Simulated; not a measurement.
Consider ZrTi.

Input

```
crystal:
  lattice:
    - [2.9219, 0.0, 0.0]
    - [-1.46095, 2.5304396273, 0.0]
    - [0.0, 0.0, 5.1929]
  atoms:
    - { symbol: Zr, position: [0.0, 0.0, 0.0] }
    - { symbol: Ti, position: [0.3333333333, 0.6666666667, 0.5] }
basis:
  ecutwfc: 520.0
kpoints:
  mp_grid: { grid: [18, 18, 10] }
hamiltonian:
  xc: lda
  pseudopotentials: { kind: paw }
scf:
  occupations: { method: gaussian, width: 0.15 }
output:
  forces: true
  stress: true
  eigenvalues: true
  write_density: true
  write_potential: true
  elf: true
  volumetric_format: npy
```

Command:

```sh
dft run input.yaml --threads 1 --pin off --max-ram 2048MiB --backend cpu --events-out ev --progress --plain --runs-dir out
```

Below, planes, directions and counts refer to the conventional cell (a = 2.92 Å, b = 2.92 Å, c = 5.19 Å, α = 90.00°, β = 90.00°, γ = 120.00°).

Space group P-6m2; a structure from a database of computed crystals, not necessarily the ambient phase; computed without spin polarisation.

All numbers below come from an electronic-structure code, DFT LDA, scalar-relativistic, plane waves, PAW.

**What will maps of the valence pseudo-density and electron localisation function show?**

Zr–Ti (3.10 Å): ρ at the midpoint is about 0.18 e/Å³; the ELF is about 0.25 at the midpoint: no shared electron pair shows on this line.

**Metal or insulator at this level of theory?**

It is metallic or semimetallic at this level of theory: no gap opens.

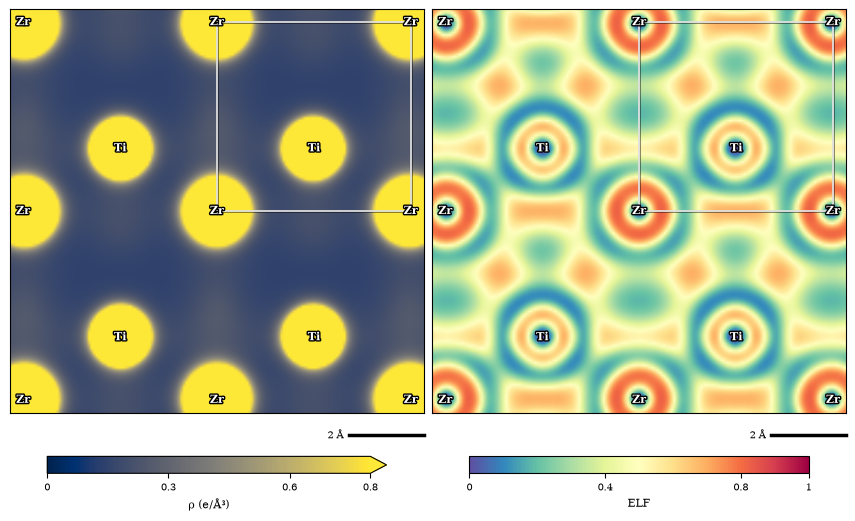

Computed valence pseudo-density and electron localisation function on the (110) plane of the conventional cell, in this order. 

The LDA single point behind this (2 atoms in its input) took 35 s (wall time) on one thread of Arm Neoverse N1, with a peak memory of 0.47 GiB. The host was shared, and the program was a development build.
